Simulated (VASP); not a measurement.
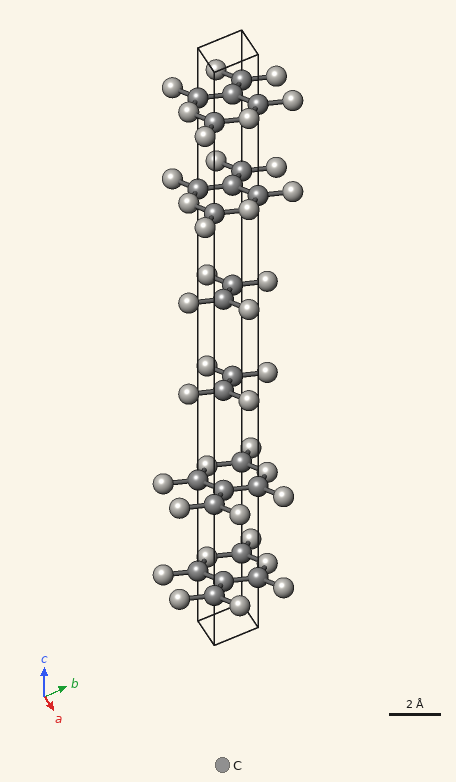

The structure (ball-and-stick view of the cell 3 times as large as that of the calculation, set on its symmetry axes, seen at an oblique angle; neighbours outside the cell are drawn fainter).

## Single-point calculation, with input and output: C

- system: C (4 atoms in the cell)
- method: Kohn-Sham DFT of a periodic cell, LDA, VASP PAW LDA potentials, minimal, no spin polarisation (VASP 6.6.1)

The structure derives from a Materials Project entry. It belongs to a series of runs on one base structure; here: grid = ENCUT=650 k=3x3x3 ISMEAR=0 SIGMA=0.05 PREC=Accurate EDIFF=1e-06 LREAL=False ADDGRID=False LASPH=True.

## INCAR
```
SYSTEM = C
PREC = Accurate
ENCUT = 650
EDIFF = 1E-6
ISMEAR = 0
SIGMA = 0.05
LREAL = .FALSE.
LASPH = .TRUE.
NELM = 100
ALGO = Normal
ISIF = 2
LWAVE = .FALSE.
LCHARG = .FALSE.
GGA = CA
ADDGRID = .FALSE.
```

## KPOINTS
```
Automatic mesh
0
G
  3 3 3
  0 0 0
```

## POSCAR
```
C
1.0
    1.2331880975      0.7119814801      8.2826151019
   -1.2331880975      0.7119814801      8.2826151019
    0.0000000000     -1.4239629601      8.2826151019
C
4
Direct
    0.0871730800      0.0871730800      0.0871730800
    0.7538500600      0.7538500600      0.7538500600
    0.2461499400      0.2461499400      0.2461499400
    0.9128269200      0.9128269200      0.9128269200
```

Command:
```bash
cat potpaw_LDA.64/C/POTCAR > POTCAR
mpirun -np 1 vasp_std > vasp.out
```

## OSZICAR
```
N       E                     dE             d eps       ncg     rms          rms(c)
DAV:   1     0.763601278671E+02    0.76360E+02   -0.86623E+03   144   0.141E+03
DAV:   2    -0.357791153360E+02   -0.11214E+03   -0.10054E+03   224   0.244E+02
DAV:   3    -0.421396522615E+02   -0.63605E+01   -0.62847E+01   180   0.617E+01
DAV:   4    -0.422479458165E+02   -0.10829E+00   -0.10825E+00   200   0.941E+00
DAV:   5    -0.422499671315E+02   -0.20213E-02   -0.20212E-02   180   0.133E+00    0.924E+00
DAV:   6    -0.400976987053E+02    0.21523E+01   -0.22502E+00   168   0.101E+01    0.527E+00
DAV:   7    -0.393863173529E+02    0.71138E+00   -0.25738E+00   184   0.106E+01    0.134E+00
DAV:   8    -0.393863725530E+02   -0.55200E-04   -0.60072E-02   148   0.185E+00    0.156E-01
DAV:   9    -0.393856915935E+02    0.68096E-03   -0.22413E-03   184   0.375E-01    0.874E-02
DAV:  10    -0.393857168681E+02   -0.25275E-04   -0.12679E-04   168   0.892E-02    0.715E-02
DAV:  11    -0.393857678695E+02   -0.51001E-04   -0.26007E-04   176   0.101E-01    0.283E-02
DAV:  12    -0.393857666289E+02    0.12406E-05   -0.14424E-05   184   0.296E-02    0.526E-03
DAV:  13    -0.393857674346E+02   -0.80563E-06   -0.14910E-06   176   0.108E-02
   1 F= -.39385767E+02 E0= -.39385596E+02  d E =-.342437E-03
```

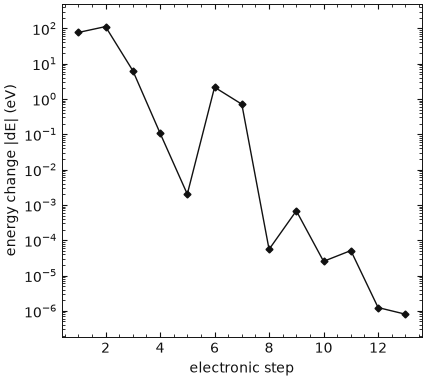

Convergence of the self-consistent field: energy change |dE| against the electronic step. It takes 13 electronic steps. The density is held fixed in the first few steps, and dE rises again when its update begins.

## Parts of OUTCAR
```
SYSTEM = C
   PREC = Accurate
   ENCUT = 650
   EDIFF = 1E-6
   ISMEAR = 0
   LREAL = .FALSE.
   LASPH = .TRUE.
   NELM = 100
   ISIF = 2
   GGA = CA

 Found      6 irreducible k-points:

 Following reciprocal coordinates:
            Coordinates               Weight
  0.000000  0.000000  0.000000      1.000000
  0.333333  0.000000 -0.000000      6.000000
  0.333333  0.333333 -0.000000      6.000000
 -0.333333  0.333333  0.000000      6.000000
  0.333333  0.333333  0.333333      2.000000
 -0.333333  0.333333  0.333333      6.000000
   k-points           NKPTS =      6   k-points in BZ     NKDIM =      6   number of bands    NBANDS=     12
   number of dos      NEDOS =    301   number of ions     NIONS =      4
   total plane-waves  NPLWV = 343000
   dimension x,y,z NGX =    70 NGY =   70 NGZ =   70
   dimension x,y,z NGXF=   140 NGYF=  140 NGZF=  140
   ions per type =               4
   NGX,Y,Z   is equivalent  to a cutoff of  13.85, 13.85, 13.85 a.u.
   NGXF,Y,Z  is equivalent  to a cutoff of  27.69, 27.69, 27.69 a.u.
 SYSTEM =  C
   PREC   = accura    normal or accurate (medium, high low for compatibility)
   ISTART =      0    job   : 0-new  1-cont  2-samecut
   ICHARG =      2    charge: 1-file 2-atom 10-const
   ISPIN  =      1    spin polarized calculation?
   LNONCOLLINEAR =      F non collinear calculations
   LSORBIT =      F    spin-orbit coupling
   LASPH  =      T    aspherical Exc in radial PAW
   ENCUT  =  650.0 eV  47.77 Ry    6.91 a.u.  17.47 17.47 17.47*2*pi/ulx,y,z
   NELM   =    100;   NELMIN=  2; NELMDL= -5     # of ELM steps
   EDIFF  = 0.1E-05   stopping-criterion for ELM
   LREAL  =      F    real-space projection
   EDIFFG = 0.1E-04   stopping-criterion for IOM
   NSW    =      0    number of steps for IOM
   IBRION =     -1    ionic relax: 0-MD 1-quasi-New 2-CG
   NFREE  =      0    steps in history (QN), initial steepest desc. (CG)
   ISIF   =      2    stress and relaxation
   ISYM   =      2    0-nonsym 1-usesym 2-fastsym
   POTIM  = 0.5000    time-step for ionic-motion
   TEBEG  =    0.0;   TEEND  =   0.0 temperature during run
   PSTRESS=    0.0 pullay stress
   NELECT =      16.0000    total number of electrons
   NUPDOWN=      -1.0000    fix difference up-down
   EMIN   =  10.00;   EMAX   =-10.00  energy-range for DOS
   EFERMI =   0.00;   METHOD = LEGACY
   ISMEAR =     0;   SIGMA  =   0.05  broadening in eV -4-tet -1-fermi 0-gaus
   EFERMI_NEDOS =   21; number of points for ismear=-14 and -15
   IALGO  =     38    algorithm
   IMIX   =      4    mixing-type and parameters
     AMIX     =   0.40;   BMIX     =  1.00
     AMIX_MAG =   1.60;   BMIX_MAG =  1.00
  volume/ion in A,a.u.               =      10.91        73.61
  Fermi-wavevector in a.u.,A,eV,Ry     =   1.171771  2.214325 18.681428  1.373046
  Thomas-Fermi vector in A             =   2.308209
   LORBIT       =      0    0 simple, 1 ext, 2 COOP (PROOUT), +10 PAW based schemes
   GGA     = CA    functional components
   LHFCALC =     F    Hartree Fock is set to
   AEXX    =    0.0000 exact exchange contribution
   IVDW    =     0    specifies the selected vdW correction
   LEPSILON=     F    determine dielectric tensor
   LRPA    =     F    only Hartree local field effects (RPA)
 non-spin polarized calculation
 Gauss-broadening in eV      SIGMA  =   0.05
  energy-cutoff  :      650.00
  volume of cell :       43.63
 maximum number of plane-waves:      1657
 NGX is ok and might be reduce to    70
   NGX = 35   NGY = 35   NGZ = 35

 number of electron      16.0000000 magnetization

 Free energy of the ion-electron system (eV)
  ---------------------------------------------------
  ext. energy  EPLUGINS =         0.00000000
  ---------------------------------------------------
  free energy    TOTEN  =       -39.38576743 eV

  energy without entropy =      -39.38542500  energy(sigma->0) =      -39.38559622

 E-fermi :   2.8420     XC(G=0):  -9.3784     alpha+bet : -9.3448

 val. band max:        2.7470805664   @ k =  -0.3333   0.3333   0.0000
 cond. band min:       2.9368819641   @ k =  -0.3333   0.3333   0.0000
 fundamental gap:      0.1898013977
 Fermi energy:         2.8419861387

 k-point     1 :       0.0000    0.0000    0.0000
  band No.  band energies     occupation
      1     -16.4758      2.00000
      2     -16.4183      2.00000
      3      -5.1174      2.00000
      4      -4.4648      2.00000
      5      -0.1818      2.00000
      6      -0.1818      2.00000
      7      -0.1795      2.00000
      8      -0.1795      2.00000
      9       5.6071      0.00000
     10       9.2273      0.00000
     11      11.0951      0.00000
     12      11.1003      0.00000

 k-point     2 :       0.3333    0.0000   -0.0000
  band No.  band energies     occupation
      1     -13.9002      2.00000
      2     -13.8557      2.00000
      3      -6.6753      2.00000
      4      -6.6577      2.00000
      5      -2.9209      2.00000
      6      -2.9175      2.00000
      7      -2.0522      2.00000
      8      -1.5304      2.00000
      9       7.5585      0.00000
     10       7.8625      0.00000
     11       9.0756      0.00000
     12      10.5905      0.00000

 k-point     3 :       0.3333    0.3333   -0.0000
  band No.  band energies     occupation
      1     -13.8969      2.00000
      2     -13.8590      2.00000
      3      -6.6717      2.00000
      4      -6.6612      2.00000
      5      -2.9220      2.00000
      6      -2.9160      2.00000
      7      -2.0118      2.00000
      8      -1.5777      2.00000
      9       7.6199      0.00000
     10       7.7870      0.00000
     11       9.2836      0.00000
     12      10.5650      0.00000

 k-point     4 :      -0.3333    0.3333    0.0000
  band No.  band energies     occupation
      1      -9.5460      2.00000
      2      -9.5418      2.00000
      3      -9.5235      2.00000
      4      -9.5193      2.00000
      5      -7.7481      2.00000
      6      -7.7316      2.00000
      7       2.6877      1.99999
      8       2.7471      1.99273
      9       2.9369      0.00727
     10       3.0012      0.00001
     11      12.4544      0.00000
     12      13.6281      0.00000

 k-point     5 :       0.3333    0.3333    0.3333
  band No.  band energies     occupation
      1     -16.4650      2.00000
      2     -16.4295      2.00000
      3      -4.9849      2.00000
      4      -4.6225      2.00000
      5      -0.1822      2.00000
      6      -0.1822      2.00000
      7      -0.1793      2.00000
      8      -0.1793      2.00000
      9       6.2470      0.00000
     10       7.9514      0.00000
     11      11.1009      0.00000
     12      11.1045      0.00000

 k-point     6 :      -0.3333    0.3333    0.3333
  band No.  band energies     occupation
      1     -13.8887      2.00000
      2     -13.8674      2.00000
      3      -6.6766      2.00000
      4      -6.6561      2.00000
      5      -2.9216      2.00000
      6      -2.9164      2.00000
      7      -1.8964      2.00000
      8      -1.7056      2.00000
      9       7.5446      0.00000
     10       7.8488      0.00000
     11      10.0040      0.00000
     12      10.4367      0.00000

------------------------ aborting loop because EDIFF is reached ----------------------------------------

  FORCE on cell =-STRESS in cart. coord.  units (eV):
  Direction    XX          YY          ZZ          XY          YZ          ZX
  --------------------------------------------------------------------------------------
  -------------------------------------------------------------------------------------
  Total       -1.2614201     -1.2614201     -1.1092527      0.0000000     -0.0000000      0.0000000
  in kB      -46.3184019    -46.3184020    -40.7309299      0.0000000     -0.0000000      0.0000000
  external PRESSURE =     -44.4559113 kB  Pullay stress =       0.0000000 kB

 VOLUME and BASIS-vectors are now :
 -----------------------------------------------------------------------------
  energy-cutoff  :      650.00
  volume of cell :       43.63
      direct lattice vectors                 reciprocal lattice vectors
     1.233188098  0.711981480  8.282615102     0.405453151  0.234088486  0.040244938
    -1.233188098  0.711981480  8.282615102    -0.405453151  0.234088486  0.040244938
     0.000000000 -1.423962960  8.282615102     0.000000000 -0.468176972  0.040244938

 POSITION                                       TOTAL-FORCE (eV/Angst)
 -----------------------------------------------------------------------------------
      0.00000      0.00000      2.16606         0.000000      0.000000      0.086494
      0.00000      0.00000     18.73155         0.000000      0.000000      0.093013
      0.00000      0.00000      6.11630         0.000000     -0.000000     -0.093013
      0.00000      0.00000     22.68178         0.000000     -0.000000     -0.086494
 -----------------------------------------------------------------------------------
    total drift:                               -0.000000      0.000000      0.000000

  FREE ENERGIE OF THE ION-ELECTRON SYSTEM (eV)
  ---------------------------------------------------
  free  energy   TOTEN  =       -39.3857674346 eV

  energy  without entropy=      -39.3854249976  energy(sigma->0) =      -39.38559622
```

## CONTCAR
```
C
   1.00000000000000
     1.2331880975000000    0.7119814801000000    8.2826151018999994
    -1.2331880975000000    0.7119814801000000    8.2826151018999994
     0.0000000000000000   -1.4239629600999999    8.2826151018999994
  C
     4
Direct
     0.0871730799999995    0.0871730799999995    0.0871730799999995
     0.7538500599999978    0.7538500599999978    0.7538500599999978
     0.2461499400000022    0.2461499400000022    0.2461499400000022
     0.9128269200000005    0.9128269200000005    0.9128269200000005

  0.00000000E+00  0.00000000E+00  0.00000000E+00
  0.00000000E+00  0.00000000E+00  0.00000000E+00
  0.00000000E+00  0.00000000E+00  0.00000000E+00
  0.00000000E+00  0.00000000E+00  0.00000000E+00
```

## Results in brief

```tsv
quantity	value
outcome	converged
space group (tolerance 0.01 Å)	R-3m (166)
electrons treated	16
free energy	−39.3858 eV
Fermi energy	2.842 eV
gap on the k-point mesh	0.19 eV
pressure	−4.45 GPa
largest force (length of the vector)	0.093 eV/Å
hardware	1 thread of Intel Xeon (Granite Rapids), 64 GiB of memory available, shared host
wall time	26 s
peak memory	0.42 GiB
```

## Notes

Settings chosen away from the usual ones: grid = ENCUT=650 k=3x3x3 ISMEAR=0 SIGMA=0.05 PREC=Accurate EDIFF=1e-06 LREAL=False ADDGRID=False LASPH=True. The settings depart from the standard set-up of this series, which can bear on the numbers.
